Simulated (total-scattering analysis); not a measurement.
# Cooling 29SiO₂–37B₂O₃–34CaO (mol %): from the melt to an amorphous solid

The plot shows three simulated samples of 29SiO₂–37B₂O₃–34CaO (mol %) that differ in temperature. The method: classical molecular dynamics, Buckingham and Coulomb pair potential of Guillot and Sator (Geochim. Cosmochim. Acta 71, 1249 (2007)) with the boron terms of Wang et al. (J. Non-Cryst. Solids 498, 294 (2018)). Each curve is an average over some 8 ps. The melt was made from a random start and cooled at 150 K/ps.

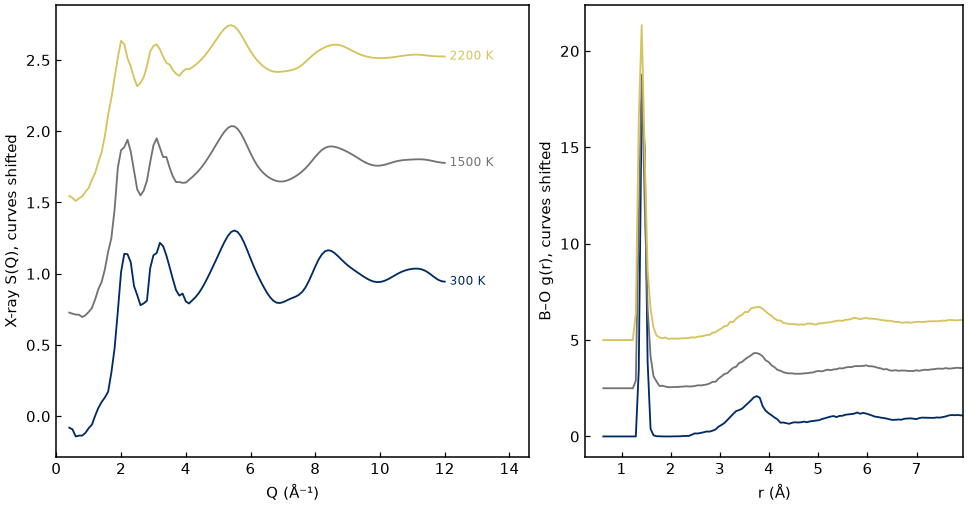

| temperature (K) | density (g/cm³) | highest peak of S(Q) (Å⁻¹) | S there | B–O distance (Å) | O around B up to 2 Å |
| --- | --- | --- | --- | --- | --- |
| 300 | 2.82 | 5.50 | 1.30 | 1.42 | 3.5 |
| 1500 | 2.60 | 5.44 | 1.24 | 1.41 | 3.4 |
| 2200 | 2.31 | 5.39 | 1.21 | 1.40 | 3.2 |

The highest peak of S(Q) hardly changes in height between 2200 and 300 K (1.21 and 1.30). The hottest sample is 18.2 % less dense than the coldest. At 300 K the atoms hardly diffuse any more, yet the curve still looks like a liquid's: broad waves and no sharp lines. That is what marks an amorphous solid. So fast a quench leaves no time for crystals; at ordinary rates they may well form. S(Q) may fall below zero in this (Faber–Ziman) form, because a smooth part from the difference between the atoms, ⟨f²⟩ − ⟨f⟩², is taken off first.

Cost of the run (LAMMPS, dynamics of 68122 steps in all, Ca61Si51B130O358, 600 atoms): 3.6 min of wall time on 1 thread of Arm Neoverse V1, shared host.
